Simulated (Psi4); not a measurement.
# CH2ClI (SMILES ClCI): M06-2X/def2-SVP (density fitting with def2-universal-jkfit, core potential, sweep point 3)

Aim: the vertical ionisation energy of CH2ClI at M06-2X/def2-SVP (density fitting with def2-universal-jkfit, core potential, sweep point 3), from 2 runs. 

The results are computed with Psi4 1.11.

6 further runs of the same task are left out: 4 that didn't finish, 2 set aside as unsound or not needed.

**What is known from experiment.**

Chloroiodomethane has been studied in the gas phase by photoionisation. Mass-analysed threshold ionisation in earlier work gave an adiabatic ionisation energy of 9.7506 ± 0.0006 eV [1]. The onset of the parent-ion yield, measured with synchrotron radiation on an effusive beam at 298 K, is 9.71 ± 0.01 eV [1]. The source regards the two as consistent [1], though they differ by 0.04 eV, more than the stated uncertainties. The electron is removed from the iodine nonbonding orbitals, leaving the cation in its ground state [1].

Photoionisation efficiency curves from the same beam experiment gave appearance energies for the fragment ions. Loss of iodine, forming CH₂Cl⁺, begins at 10.79 ± 0.01 eV, and loss of chlorine, forming CH₂I⁺, at 11.66 ± 0.03 eV [1]. The source attributes the former to direct breaking of the C–I bond [1]. Spin–orbit coupling in the free iodine atom lowers this threshold by roughly 0.3 eV relative to a calculation that omits it.

I⁺ appears at 13.15 ± 0.19 eV and ICl⁺ at 15.01 ± 0.02 eV [1]. Both lie above the adiabatic thresholds calculated for barrierless dissociation, ICl⁺ by much the more [1], and they are upper limits to the reaction energies.

For the electronic ground state, earlier experimental work gave a C–Cl length of 1.774 Å, a C–I length of 2.137 Å and a Cl–C–I angle of 112.5° [1].

Sources

[1] "VUV Photofragmentation of Chloroiodomethane: The Iso-CH2I–Cl and Iso-CH2Cl–I Radical Cation Formation" (2020, doi:10.1021/acs.jpca.0c05754)

The runs below aren't set against these values.

## (1) The molecule

The species is CH2ClI (5 atoms), meant as a singlet with charge 0. As SMILES, `ClCI`. Geometry: relaxed at PBE0-D4/def2-TZVP.

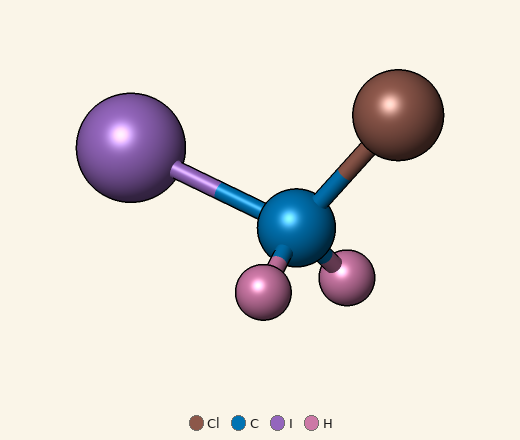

Viewed from a chosen angle; chlorine brown, carbon blue, iodine purple, hydrogen pink.

## (2) A single-point energy at M06-2X/def2-SVP (density fitting with def2-universal-jkfit, core potential, sweep point 3)

Contents of calc.py:

```python
import psi4

psi4.set_memory('1600 MB')
psi4.set_num_threads(1)
psi4.core.set_output_file('output.dat', False)

geom = psi4.geometry("""
Cl    -2.80068750     0.36615333     1.64037676
C     -0.11457409     0.19301663    -0.29307762
I      2.93638873    -1.89048202     1.32823180
H      0.58727019     2.08822296    -0.63462672
H     -0.60835953    -0.75691090    -2.04090421
units au
symmetry c1
""")

psi4.set_options({
    'basis': 'def2-SVP',
    'reference': 'rks',
    'puream': True,
    'scf_type': 'df',
    'dft_radial_points': 99,
    'dft_spherical_points': 590,
    'df_basis_scf': 'def2-universal-jkfit',
})

energy_value = psi4.energy("m06-2x")
print('E =', round(energy_value, 9))
```

Run with:

```bash
python calc.py
```

output.dat:

```text
[...]
    !!!  WARNING: ECP capability is in beta. Please check occupations closely.  !!!
[...]
  Running in c1 symmetry.
[...]
  Nuclear repulsion =  160.591349074183597
[...]
  Multiplicity = 1
[...]
  Nalpha       = 25
  Nbeta        = 25
[...]
    Number of basis functions: 68
[...]
   @DF-RKS iter   1:  -796.79354129734895   -2.98459e+00   6.64612e-03 DIIS/ADIIS
[...]
   @DF-RKS iter   8:  -796.90913435567461   -2.05221e-08   6.86102e-07 DIIS
[...]
    Orbital Energies [Eh]
    ---------------------
    Doubly Occupied:
       1A   -102.643039     2A    -10.659134     3A     -9.813798
       4A     -7.541059     5A     -7.533808     6A     -7.533493
       7A     -7.107068     8A     -5.103838     9A     -5.089249
      10A     -5.088904    11A     -2.072181    12A     -2.067073
      13A     -2.066772    14A     -2.054733    15A     -2.054731
      16A     -0.975649    17A     -0.823892    18A     -0.722084
      19A     -0.558969    20A     -0.511385    21A     -0.467682
      22A     -0.376666    23A     -0.363933    24A     -0.321278
      25A     -0.320294
[...]
  @DF-RKS Final Energy:  -796.90913435567461
   => Energetics <=
    Nuclear Repulsion Energy =            160.5913490741835972
    One-Electron Energy =               -1525.4009404806201928
    Two-Electron Energy =                 594.9512437370528914
    DFT Exchange-Correlation Energy =     -27.0507866862909587
    Empirical Dispersion Energy =           0.0000000000000000
    VV10 Nonlocal Energy =                  0.0000000000000000
    Total Energy =                       -796.9091343556746097
[...]
 Multipole Moments:
 ------------------------------------------------------------------------------------
     Multipole            Electronic (a.u.)      Nuclear  (a.u.)        Total (a.u.)
 ------------------------------------------------------------------------------------
 L = 1.  Multiply by 2.5417464519 to convert [e a0] to [Debye]
 Dipole X            :         52.6903751          -52.6038007            0.0865744
 Dipole Y            :        -24.7474643           24.9717911            0.2243268
 Dipole Z            :          5.2705673           -5.7980281           -0.5274608
 Magnitude           :                                                    0.5796832
[...]
```

The script printed:

```text
E = -796.909134356
```

Run time: 16 s. Hardware: 1 thread of Intel Xeon at 2.70GHz, shared host; peak memory 1.4 GiB.

## (3) The doublet cation at the same level

Contents of run.py:

```python
import psi4

psi4.set_memory('1600 MB')
psi4.set_num_threads(1)
psi4.core.set_output_file('ch2cli.out', False)

mol = psi4.geometry("""
1 2
Cl    -2.80068750     0.36615333     1.64037676
C     -0.11457409     0.19301663    -0.29307762
I      2.93638873    -1.89048202     1.32823180
H      0.58727019     2.08822296    -0.63462672
H     -0.60835953    -0.75691090    -2.04090421
units bohr
symmetry c1
""")

options = {'basis': 'def2-SVP', 'reference': 'uks', 'puream': True, 'scf_type': 'df', 'dft_radial_points': 99, 'dft_spherical_points': 590, 'df_basis_scf': 'def2-universal-jkfit', 'maxiter': 100}
psi4.set_options(options)

energy_value, wavefunction = psi4.energy("m06-2x", molecule=mol, return_wfn=True)
print(f'm06-2x energy: {energy_value:.10f} Eh')
```

Run with:

```bash
python run.py
```

ch2cli.out:

```text
[...]
    !!!  WARNING: ECP capability is in beta. Please check occupations closely.  !!!
[...]
  Running in c1 symmetry.
[...]
  Nuclear repulsion =  160.591349074183597
[...]
  Multiplicity = 2
[...]
  Nalpha       = 25
  Nbeta        = 24
[...]
    Number of basis functions: 68
[...]
   @DF-UKS iter   1:  -796.48808147000057   -2.67913e+00   4.65582e-03 DIIS/ADIIS
[...]
   @DF-UKS iter  38:  -796.54534444341164   -1.57370e-08   3.25400e-07 DIIS
[...]
   @S^2 Observed:                7.563784759E-01
[...]
    Orbital Energies [Eh]
    ---------------------
    Alpha Occupied:
       1A   -102.836374     2A    -10.879273     3A    -10.006721
       4A     -7.734182     5A     -7.726264     6A     -7.725702
       7A     -7.419914     8A     -5.418922     9A     -5.408021
      10A     -5.394487    11A     -2.389648    12A     -2.387769
      13A     -2.376587    14A     -2.367394    15A     -2.365931
      16A     -1.183785    17A     -1.101323    18A     -0.956626
      19A     -0.777220    20A     -0.720854    21A     -0.699279
      22A     -0.637882    23A     -0.599982    24A     -0.560755
      25A     -0.560383
    Alpha Virtual:
[...]
  @DF-UKS Final Energy:  -796.54534444341164
   => Energetics <=
    Nuclear Repulsion Energy =            160.5913490741835972
    One-Electron Energy =               -1512.8494184592864258
    Two-Electron Energy =                 582.6133759586886072
    DFT Exchange-Correlation Energy =     -26.9006510169974646
    Empirical Dispersion Energy =           0.0000000000000000
    VV10 Nonlocal Energy =                  0.0000000000000000
    Total Energy =                       -796.5453444434116363
[...]
 Multipole Moments:
 ------------------------------------------------------------------------------------
     Multipole            Electronic (a.u.)      Nuclear  (a.u.)        Total (a.u.)
 ------------------------------------------------------------------------------------
 L = 1.  Multiply by 2.5417464519 to convert [e a0] to [Debye]
 Dipole X            :         53.0482540          -52.6038007            0.4444533
 Dipole Y            :        -24.8320758           24.9717911            0.1397153
 Dipole Z            :          5.1374983           -5.7980281           -0.6605298
 Magnitude           :                                                    0.8083060
[...]
```

The script printed:

```text
m06-2x energy: -796.5453444434 Eh
```

It took 58 s on 1 thread of Intel Xeon at 2.70GHz, shared host; peak memory 1.4 GiB.

## (4) Results

Level: M06-2X/def2-SVP (density fitting with def2-universal-jkfit, core potential, sweep point 3).

| quantity | value |
| --- | --- |
| singlet CH2ClI: total energy | -796.90913 Eh |
| singlet CH2ClI: dipole moment | 1.47 D |
| singlet CH2ClI: HOMO energy | -8.72 eV |
| singlet CH2ClI: LUMO energy | -0.33 eV |
| singlet CH2ClI: HOMO–LUMO gap | 8.39 eV |
| doublet cation: total energy | -796.54534 Eh |
| doublet cation: HOMO energy (highest over α and β) | -15.15 eV |
| doublet cation: LUMO energy (lowest over α and β) | -10.94 eV |
| doublet cation: ⟨S²⟩ | 0.756 |
| vertical ionisation energy (to the doublet cation) | 9.899 eV |

**Reading.** Removing an electron at fixed nuclei costs 9.90 eV (228 kcal/mol). −ε(HOMO) before ionisation, 8.72 eV, is 1.18 eV below this ionisation energy.
